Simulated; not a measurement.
**BeB2: energies, forces and stress near the listed structure**

A set of self-consistent runs on BeB2 under random distortions, further strains and shifts, swapped elements, distortions that keep the symmetry, to map its energy surface near the listed cell.

Program: an electronic-structure code. Level of theory: DFT PBE, scalar-relativistic, plane waves, PAW. These are calculated values, not measurements.

1 further run of the same task is left out (it didn't finish).

## (1) The system as given

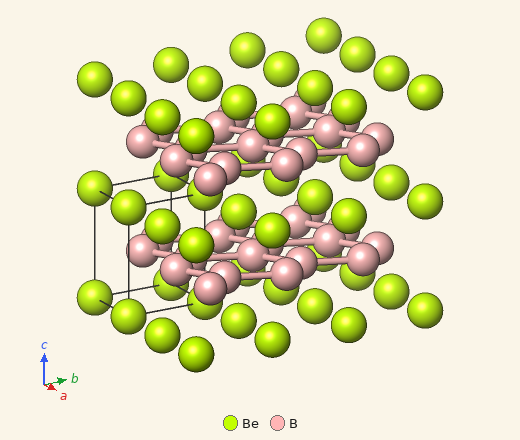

Start, viewed slightly off an axis; beryllium green, boron pink. 3×3×2 cells are drawn. Atoms on the faces are drawn again on the opposite ones.

As a file:

```
CELL_PARAMETERS angstrom
2.92969 0.00000 0.00000
-1.46485 2.53719 0.00000
0.00000 0.00000 2.87734
ATOMIC_POSITIONS crystal
Be 0.00000 0.00000 0.00000
B 0.33333 0.66667 0.50000
B 0.66667 0.33333 0.50000
```

The structure comes from the Materials Project (structure only).

## (2) Random moves and strain, cell strained

What differs from the listed cell: strain xx, yy, zz, yz, xz, xy = +4.8, +3.1, +6.9, -1.0, -0.8, -0.3 %; atoms moved by 0.03 Å root mean square, at most 0.04 Å.

input.yaml reads:

```yaml
crystal:
  lattice:
    - [3.0691437134, -0.007968758, -0.0220312722]
    - [-1.5414730035, 2.6192907001, -0.0140263932]
    - [-0.0216375592, -0.0283992964, 3.076446582]
  atoms:
    - { symbol: Be, position: [-0.008740823, -0.000906516, -0.0056997187] }
    - { symbol: B, position: [0.3278318904, 0.6615074116, 0.4999235404] }
    - { symbol: B, position: [0.6809089326, 0.3393991044, 0.5057761783] }
basis:
  ecutwfc: 420
kpoints:
  mp_grid: { grid: [14, 14, 12] }
hamiltonian:
  xc: pbe
scf:
  occupations: { method: gaussian, width: 0.1 }
output:
  forces: true
  stress: true
  eigenvalues: true
```

On the command line:

```console
$ dft run input.yaml --threads 1 --pin off --max-ram 1331MiB --backend cpu --events-out ev --progress --plain --runs-dir out
```

What it wrote (excerpt; [...] marks lines left out):

```text
Warning: RAYON_NUM_THREADS=1 ignored (pool sized by the plan → 1); use --threads N
[...]
Pseudopotentials: kind: paw
Pseudopotential: Be, paw, valence charge 2, recommended cutoff 420 eV (normal), Be.paw
Pseudopotential: B, paw, valence charge 3, recommended cutoff 420 eV (normal), B.paw
Functional definition: PBE
[...]
Crystal: 3 atoms, lattice volume = 24.690 Å³
Basis set: ecut = 420 eV, 483 PW (Γ), exchange–correlation on 48×48×48 points (8 copies of the dense FFT grid, shifted against one another)
Bands: 8, of which v1, the nominal top of the filled ones, is band 4 counted from 1 (3 counted from 0)
Symmetry: 1 space group operations
Space group: P1 (ITA 1), of the structure as read, at distance tolerance 2.9e-5 Å
k-points: 1180 of 2352 (time reversal used)
[...]
SCF iter   1: F=—  HF=-403.978981 eV  |F-HF|=—  |Δ(HF+E_count)|=         —  Δρ=3.60e-3  dr2=4.01e-3  ethr=1.77e-3  ⟨swp⟩=5.2  Hψ=70395  notcnv=0
[...]
SCF iter   6: F=-403.977788 eV  HF=-403.977788 eV  |F-HF|=3.03e-9  |Δ(HF+E_count)|=   2.15e-8  Δρ=3.53e-6  dr2=4.66e-9  ethr=1.02e-9  ⟨swp⟩=2.4  Hψ=34346  notcnv=0
[...]
SCF converged after 6 iterations
Free energy (F): -403.977788 eV
[...]
E sigma→0 (E₀):  -403.976235 eV
Entropy (-TS):   -0.003105 eV (-1.035 meV/atom)
Fermi energy:    7.937438 eV
[...]
--- Forces (eV/Å), atoms counted from 1 ---
  atom   1  Be     0.01871589     0.01051723    -0.01267256
  atom   2  B      0.44098154     0.21561669     0.13658115
  atom   3  B     -0.45969587    -0.22613441    -0.12386973
[...]
--- Stress (GPa, compression-positive) ---
      -25.167430       3.212854      -0.309236
        3.212854     -21.166513      -0.508661
       -0.309236      -0.508661     -15.556327
  P = ⅓ Tr σ = -20.6301 GPa (-206.301 kbar)
--- Band table (eV; the first three rows and the last of 1180) ---
  k-point 0: bands = ["-5.4469", "5.5762", "7.6294", "8.3303", "11.4579", "12.0084", "12.0790", "16.2924"]
[...]
```

Wall time 47 s (1 thread of an x86-64 CPU, shared host); peak memory 0.66 GiB.

## (3) A random distortion, cell strained

Against the listed cell: strain xx, yy, zz, yz, xz, xy = -3.8, -3.5, -4.0, +0.4, -0.5, +0.1 %; atoms moved by 0.06 Å root mean square, at most 0.08 Å.

input.yaml reads:

```yaml
crystal:
  lattice:
    - [2.8172782256, 0.0022851585, -0.0146484522]
    - [-1.4066601074, 2.4465318395, 0.0179550369]
    - [-0.014386675, 0.0120560336, 2.7622703734]
  atoms:
    - { symbol: Be, position: [0.0248514267, -0.000295603, -0.011277797] }
    - { symbol: B, position: [0.3265126338, 0.6739148565, 0.5108642198] }
    - { symbol: B, position: [0.6486359396, 0.3263807465, 0.5004135771] }
basis:
  ecutwfc: 420
kpoints:
  mp_grid: { grid: [14, 14, 14] }
hamiltonian:
  xc: pbe
scf:
  occupations: { method: gaussian, width: 0.1 }
output:
  forces: true
  stress: true
  eigenvalues: true
```

On the command line:

```console
$ dft run input.yaml --threads 1 --pin off --max-ram 1331MiB --backend cpu --events-out ev --progress --plain --runs-dir out
```

What it wrote (excerpt; [...] marks lines left out):

```text
Warning: RAYON_NUM_THREADS=1 ignored (pool sized by the plan → 1); use --threads N
[...]
Pseudopotentials: kind: paw
Pseudopotential: Be, paw, valence charge 2, recommended cutoff 420 eV (normal), Be.paw
Pseudopotential: B, paw, valence charge 3, recommended cutoff 420 eV (normal), B.paw
Functional definition: PBE
[...]
Crystal: 3 atoms, lattice volume = 19.047 Å³
Basis set: ecut = 420 eV, 393 PW (Γ), exchange–correlation on 40×40×40 points (8 copies of the dense FFT grid, shifted against one another)
Bands: 8, of which v1, the nominal top of the filled ones, is band 4 counted from 1 (3 counted from 0)
Symmetry: 1 space group operations
Space group: P1 (ITA 1), of the structure as read, at distance tolerance 2.7e-5 Å
k-points: 1376 of 2744 (time reversal used)
[...]
SCF iter   1: F=—  HF=-404.000707 eV  |F-HF|=—  |Δ(HF+E_count)|=         —  Δρ=3.50e-3  dr2=2.38e-3  ethr=1.77e-3  ⟨swp⟩=5.2  Hψ=84508  notcnv=0
[...]
SCF iter   6: F=-404.000007 eV  HF=-404.000007 eV  |F-HF|=6.12e-11  |Δ(HF+E_count)|=  4.15e-10  Δρ=7.56e-7  dr2=1.12e-10  ethr=4.06e-11  ⟨swp⟩=1.6  Hψ=38933  notcnv=0
[...]
SCF converged after 6 iterations
Free energy (F): -404.000007 eV
[...]
E sigma→0 (E₀):  -403.998558 eV
Entropy (-TS):   -0.002898 eV (-0.966 meV/atom)
Fermi energy:    10.882790 eV
[...]
--- Forces (eV/Å), atoms counted from 1 ---
  atom   1  Be    -0.46069206    -0.01028183     0.11299247
  atom   2  B      0.00640996    -0.76611023    -0.29791570
  atom   3  B      0.45428394     0.77639255     0.18494633
[...]
--- Stress (GPa, compression-positive) ---
       31.467655      -1.813032      -1.448061
       -1.813032      37.369040      -0.014201
       -1.448061      -0.014202      17.743369
  P = ⅓ Tr σ = 28.8600 GPa (288.600 kbar)
--- Band table (eV; the first three rows and the last of 1376) ---
  k-point 0: bands = ["-4.4679", "8.4441", "10.4463", "11.0570", "14.6616", "15.0722", "16.9072", "21.5884"]
[...]
```

It took 44 s on 1 thread of an x86-64 CPU, shared host; peak memory 0.64 GiB.

## (4) A change within a subgroup

What differs from the listed cell: strain xx, yy, zz, yz, xz, xy = -2.3, -3.2, -3.5, +0.6, -1.0, -0.8 %; atoms moved by 0.06 Å root mean square, at most 0.07 Å.

input.yaml reads:

```yaml
crystal:
  lattice:
    - [2.8629228028, -0.0232910391, -0.0292969045]
    - [-1.4516320329, 2.4677180251, 0.0292880175]
    - [-0.02877335, 0.016602223, 2.7768872351]
  atoms:
    - { symbol: Be, position: [-0.0107161988, -0.0107161988, 0.0] }
    - { symbol: B, position: [0.3482876843, 0.6624285145, 0.5166297381] }
    - { symbol: B, position: [0.6624285145, 0.3482876843, 0.4833702619] }
basis:
  ecutwfc: 420
kpoints:
  mp_grid: { grid: [14, 14, 14] }
hamiltonian:
  xc: pbe
scf:
  occupations: { method: gaussian, width: 0.1 }
output:
  forces: true
  stress: true
  eigenvalues: true
  populations: true
```

On the command line:

```console
$ dft run input.yaml --threads 1 --pin off --max-ram 1331MiB --backend cpu --events-out ev --progress --plain --runs-dir out
```

What it wrote:

```text
Warning: 1 symmetry operations that the atoms keep within the bar at which the run's group was sought (crystal.symmetry.tolerance 1.0e-5, or twice it) were not taken beside the 1 unitary ones that the detection took (of a slab, those that keep its plane). If the more symmetric cell is meant, write the vectors of crystal.lattice to more decimals, or, with the positions in fractional coordinates, give it by lengths and angles (which lays the cell in the standard orientation, to which the deck's other Cartesian keys then refer), with the lengths that are meant to be equal typed equal, the angles likewise, and each angle that the symmetry fixes typed at its exact value (of a frozen-density pass: in the run whose state it reads). The detection then takes those 1 too, where the atoms keep them as a group. The lattice (crystal.lattice as typed, or as saved on a frozen-density pass laid at its state's geometry) misses each of them by more than the tolerance, the farthest off changing a squared length by the fraction 1.3e-5. The run does not impose them: its cell is that one, or, where this deck is also told that its lattice was moved onto its group, that cell laid onto the operations that were taken. If the cell is strained on purpose, what lies past the tolerance is rightly left out.
Warning: RAYON_NUM_THREADS=1 ignored (pool sized by the plan → 1); use --threads N
Engine: dft, x86_64-unknown-linux-gnu
Pseudopotentials: kind: paw
Pseudopotential: Be, paw, valence charge 2, recommended cutoff 420 eV (normal), Be.paw
Pseudopotential: B, paw, valence charge 3, recommended cutoff 420 eV (normal), B.paw
Functional definition: PBE
  parameter kappa = 0.804
  parameter beta = 0.06672455060314922
  exchange = pbe_x(kappa = kappa, mu = beta*pi^2/3)
  correlation = pbe_c(beta = beta)
Crystal: 3 atoms, lattice volume = 19.522 Å³
Basis set: ecut = 420 eV, 401 PW (Γ), exchange–correlation on 40×40×40 points (8 copies of the dense FFT grid, shifted against one another)
Bands: 8, of which v1, the nominal top of the filled ones, is band 4 counted from 1 (3 counted from 0)
Symmetry: 1 space group operations
Space group: P1 (ITA 1), of the structure as read, at distance tolerance 2.7e-5 Å
k-points: 1376 of 2744 (time reversal used)
Non-local potential: Be, projectors of the file, l = 0: 2, l = 1: 2, l = 2: 1
Non-local potential: B, projectors of the file, l = 0: 2, l = 1: 2, l = 2: 1
PAW form: soft (Blöchl's): semilocal exchange-correlation on the pseudo side does not see the compensation charge
PAW one-centre angular grid: Be, 110 points (default); XC on 64 Gauss nodes
PAW one-centre angular grid: B, 110 points (default); XC on 64 Gauss nodes
Initial density: superposition of atomic densities (neutral atoms: chi_scale 0, normalization atom), corrected by the library's trained network
Initial wavefunctions: pseudopotential atomic-orbital guess
Functional: x = pbe(κ = 0.804, μ = 0.2195149727645171), c = pbe(β = 0.06672455060314922)
SCF iter   1: F=—  HF=-403.999176 eV  |F-HF|=—  |Δ(HF+E_count)|=         —  Δρ=3.74e-3  dr2=2.37e-3  ethr=1.77e-3  ⟨swp⟩=5.2  Hψ=83932  notcnv=0
preconditioner: auto → none  [metal: Δε(μ)=0.006 eV  Ē_g=13.127 eV  σ=0.100 eV  W_gap=0.03  n_scr=2 (ndim 8)  ℏωp=23.8 eV  f_vac=0.000  D(μ)=0.56/eV (n_scr^D=2)  sad-step TF]
SCF iter   2: F=—  HF=-403.998756 eV  |F-HF|=—  |Δ(HF+E_count)|=   4.21e-4  Δρ=2.12e-3  dr2=7.73e-4  ethr=2.96e-5  ⟨swp⟩=1.0  Hψ=22022  notcnv=0
SCF iter   3: F=—  HF=-403.998615 eV  |F-HF|=—  |Δ(HF+E_count)|=   1.40e-4  Δρ=1.35e-4  dr2=2.18e-6  ethr=9.66e-6  ⟨swp⟩=2.4  Hψ=16515  notcnv=0
SCF iter   4: F=—  HF=-403.998600 eV  |F-HF|=—  |Δ(HF+E_count)|=   1.56e-5  Δρ=4.64e-5  dr2=6.08e-7  ethr=2.72e-8  ⟨swp⟩=2.0  Hψ=16100  notcnv=0
iter 5 did not close the SCF: its close was put off for the readings that it lacked (scf_convergence_deferred on its scf_iter line)
SCF iter   5: F=-403.998600 eV  HF=-403.998600 eV  |F-HF|=8.87e-9  |Δ(HF+E_count)|=   2.12e-7  Δρ=8.02e-6  dr2=1.59e-8  ethr=7.60e-9  ⟨swp⟩=2.1  Hψ=16014  notcnv=0
SCF iter   6: F=-403.998600 eV  HF=-403.998600 eV  |F-HF|=2.57e-10  |Δ(HF+E_count)|=   4.63e-9  Δρ=1.24e-6  dr2=4.04e-10  ethr=1.99e-10  ⟨swp⟩=2.0  Hψ=41053  notcnv=0
SCF 1 converged in 6 iterations: F = -403.998600 eV  dr2 = 4.04e-10
SCF converged after 6 iterations
Free energy (F): -403.998600 eV
Harris-Foulkes:  -403.998600 eV  (|F-HF|=2.57e-10)
Internal energy: -403.995789 eV  (E = F + TS)
E sigma→0 (E₀):  -403.997194 eV
Entropy (-TS):   -0.002810 eV (-0.937 meV/atom)
Fermi energy:    10.686641 eV
--- Per-component energies (eV) ---
  E_band       = 34.934886
  E_kinetic    = 125.347341
  E_local      = -35.932638  (includes V_loc(G=0)·N_el)
  E_nonlocal   = 28.070489
  E_hartree    = 12.308164
  E_xc         = -86.421793
  E_vxc        = -100.223938  (∫ρ·V_xc dr)
  E_paw        = -216.953837  (= ΣΔE_a)
  E_vpaw       = -6.942804  (= ΣTr[D̂ρ^β])
  E_aug_tail   = -0.000007  (compensation charges beyond the density's cutoff)
  E_ewald      = -230.413508
  E_smearing   = -0.002810  (= −TS)
  E_closure    = 0.000000  (closes the sum)
  Σ components = -403.998600   (vs F -403.998600, Δ=0.00e0)
--- Forces (eV/Å), atoms counted from 1 ---
  atom   1  Be     0.10638173     0.18425539     0.00001075
  atom   2  B     -1.76959300     0.89883224    -0.75622968
  atom   3  B      1.66321295    -1.08308505     0.75621860
  max |Σ_I F_I| component: 2.58e-6 eV/Å
--- Stress (GPa, compression-positive) ---
       26.904833      -4.020509      -0.586545
       -4.020511      22.262139       0.338711
       -0.586545       0.338711      15.793602
  P = ⅓ Tr σ = 21.6535 GPa (216.535 kbar)
--- Band table (eV; the first three rows and the last of 1376) ---
  k-point 0: bands = ["-4.5726", "8.2972", "9.7041", "11.2893", "13.9041", "14.8650", "16.4703", "20.8551"]
  k-point 1: bands = ["-4.5011", "7.7675", "9.7449", "11.3317", "13.9954", "14.9538", "17.1550", "20.7819"]
  k-point 2: bands = ["-4.2882", "6.5409", "9.8602", "11.4539", "14.2680", "15.2266", "18.7790", "20.6489"]
  k-point 1375: bands = ["1.6186", "2.9905", "4.6978", "7.6204", "8.7461", "16.1909", "17.2439", "20.0790"]
--- Löwdin populations: 3 sites ---
  site symbol       q [e]
     0     Be      0.2909
     1      B      3.7682
     2      B      3.7682
  spilling = 0.021586 (of n_electrons = 8.000000)
```

It took 62 s on 1 thread of an x86-64 CPU, shared host; peak memory 0.63 GiB.

Per atom:

| atom | Löwdin electrons |
| --- | --- |
| Be1 | 0.29 |
| B2 | 3.77 |
| B3 | 3.77 |

The Löwdin counts miss 0.17 of the 8 electrons, which the atomic orbitals do not span, so they are no charges.

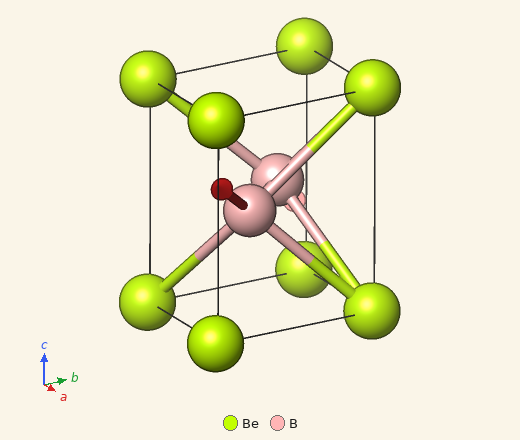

The distorted cell with the forces as red arrows; the longest stands for 2.12 eV/Å.

## (5) A change within the space group

The change: strain xx, yy, zz, yz, xz, xy = -2.1, -2.1, +0.9, +0.0, +0.0, +0.0 %.

input.yaml reads:

```yaml
crystal:
  lattice:
    - [2.8675810106, 0.0, 0.0]
    - [-1.4337905053, 2.4833980026, 0.0]
    - [0.0, 0.0, 2.902655548]
  atoms:
    - { symbol: Be, position: [0.0, 0.0, 0.0] }
    - { symbol: B, position: [0.33333333, 0.66666667, 0.5] }
    - { symbol: B, position: [0.66666667, 0.33333333, 0.5] }
basis:
  ecutwfc: 420
kpoints:
  mp_grid: { grid: [18, 18, 14] }
hamiltonian:
  xc: pbe
scf:
  occupations: { method: gaussian, width: 0.1 }
output:
  forces: true
  stress: true
  eigenvalues: true
```

On the command line:

```console
$ dft run input.yaml --threads 1 --pin off --max-ram 1331MiB --backend cpu --events-out ev --progress --plain --runs-dir out
```

What it wrote (excerpt; [...] marks lines left out):

```text
Warning: RAYON_NUM_THREADS=1 ignored (pool sized by the plan → 1); use --threads N
[...]
Pseudopotentials: kind: paw
Pseudopotential: Be, paw, valence charge 2, recommended cutoff 420 eV (normal), Be.paw
Pseudopotential: B, paw, valence charge 3, recommended cutoff 420 eV (normal), B.paw
Functional definition: PBE
[...]
Crystal: 3 atoms, lattice volume = 20.671 Å³
Basis set: ecut = 420 eV, 405 PW (Γ), exchange–correlation on 40×40×40 points (8 copies of the dense FFT grid, shifted against one another)
Bands: 8, of which v1, the nominal top of the filled ones, is band 4 counted from 1 (3 counted from 0)
Symmetry: 24 space group operations
Space group: P6/mmm (ITA 191), of the structure as read, at distance tolerance 2.7e-5 Å
k-points: 296 of 4536
[...]
SCF iter   1: F=—  HF=-404.186051 eV  |F-HF|=—  |Δ(HF+E_count)|=         —  Δρ=2.95e-3  dr2=1.63e-3  ethr=1.77e-3  ⟨swp⟩=5.2  Hψ=17869  notcnv=0
[...]
SCF iter   6: F=-404.185685 eV  HF=-404.185685 eV  |F-HF|=1.05e-9  |Δ(HF+E_count)|=   9.33e-8  Δρ=2.24e-6  dr2=1.57e-9  ethr=1.25e-9  ⟨swp⟩=4.6  Hψ=8192  notcnv=0
[...]
SCF converged after 6 iterations
Free energy (F): -404.185685 eV
[...]
E sigma→0 (E₀):  -404.184446 eV
Entropy (-TS):   -0.002478 eV (-0.826 meV/atom)
Fermi energy:    9.833170 eV
[...]
--- Forces (eV/Å), atoms counted from 1 ---
  atom   1  Be     0.00000000    -0.00000000     0.00000000
  atom   2  B      0.00000000     0.00000000     0.00000000
  atom   3  B     -0.00000000    -0.00000000    -0.00000000
[...]
--- Stress (GPa, compression-positive) ---
       15.477677      -0.000000       0.000000
       -0.000000      15.477677       0.000000
        0.000000       0.000000      -1.365729
  P = ⅓ Tr σ = 9.8632 GPa (98.632 kbar)
--- Band table (eV; the first three rows and the last of 296) ---
  k-point 0: bands = ["-4.8234", "7.0733", "9.9785", "9.9785", "14.0728", "14.0728", "14.8142", "20.3336"]
[...]
```

Wall time 6.8 s (1 thread of an x86-64 CPU, shared host); peak memory 0.35 GiB.

## (6) Changing settings: dispersion d3bj

Changes to input.yaml since step 5:

```diff
@@ -15,2 +15,3 @@
   xc: pbe
+  dispersion: d3bj
 scf:
@@ -19,3 +20,3 @@
   forces: true
+  eigenvalues: true
   stress: true
-  eigenvalues: true
```

On the command line:

```console
$ dft run input.yaml --threads 1 --pin off --max-ram 1331MiB --backend cpu --events-out ev --progress --plain --runs-dir out
```

What it wrote (excerpt; [...] marks lines left out):

```text
Warning: RAYON_NUM_THREADS=1 ignored (pool sized by the plan → 1); use --threads N
[...]
Pseudopotentials: kind: paw
Pseudopotential: Be, paw, valence charge 2, recommended cutoff 420 eV (normal), Be.paw
Pseudopotential: B, paw, valence charge 3, recommended cutoff 420 eV (normal), B.paw
Functional definition: PBE
[...]
Crystal: 3 atoms, lattice volume = 20.671 Å³
Basis set: ecut = 420 eV, 405 PW (Γ), exchange–correlation on 40×40×40 points (8 copies of the dense FFT grid, shifted against one another)
Bands: 8, of which v1, the nominal top of the filled ones, is band 4 counted from 1 (3 counted from 0)
Symmetry: 24 space group operations
Space group: P6/mmm (ITA 191), of the structure as read, at distance tolerance 2.7e-5 Å
k-points: 296 of 4536
[...]
SCF iter   1: F=—  HF=-404.998371 eV  |F-HF|=—  |Δ(HF+E_count)|=         —  Δρ=2.95e-3  dr2=1.63e-3  ethr=1.77e-3  ⟨swp⟩=5.2  Hψ=17869  notcnv=0
[...]
SCF iter   6: F=-404.998005 eV  HF=-404.998005 eV  |F-HF|=1.05e-9  |Δ(HF+E_count)|=   9.33e-8  Δρ=2.24e-6  dr2=1.57e-9  ethr=1.25e-9  ⟨swp⟩=4.6  Hψ=8192  notcnv=0
[...]
SCF converged after 6 iterations
Free energy (F): -404.998005 eV
[...]
E sigma→0 (E₀):  -404.996766 eV
Entropy (-TS):   -0.002478 eV (-0.826 meV/atom)
Fermi energy:    9.833170 eV
[...]
--- Forces (eV/Å), atoms counted from 1 ---
  atom   1  Be     0.00000000     0.00000000     0.00000000
  atom   2  B      0.00000000    -0.00000000     0.00000000
  atom   3  B     -0.00000000     0.00000000    -0.00000000
[...]
--- Stress (GPa, compression-positive) ---
        9.043660      -0.000000       0.000000
       -0.000000       9.043660       0.000000
        0.000000       0.000000      -7.849668
  P = ⅓ Tr σ = 3.4126 GPa (34.126 kbar)
--- Band table (eV; the first three rows and the last of 296) ---
  k-point 0: bands = ["-4.8234", "7.0733", "9.9785", "9.9785", "14.0728", "14.0728", "14.8142", "20.3336"]
[...]
```

It took 7.1 s on 1 thread of an x86-64 CPU, shared host; peak memory 0.35 GiB.

| run | ending | energy change | pressure (GPa) | gap (eV) | force (eV/Å) | cycles | time |
| --- | --- | --- | --- | --- | --- | --- | --- |
| step 5 | converged | 0 | 9.9 | 0.00 | 0.00 | 6 | 6.8 s |
| variant | converged | -270.8 meV/atom (offset of the dispersion model) | 3.4 | 0.00 | 0.00 | 6 | 7.1 s |

Changing the dispersion term moves the energy by -270.8 meV/atom, and the pressure goes from 9.9 to 3.4 GPa. The dispersion term adds attraction between atoms and pulls the pressure down.

(Continued in part 2 of 2.)
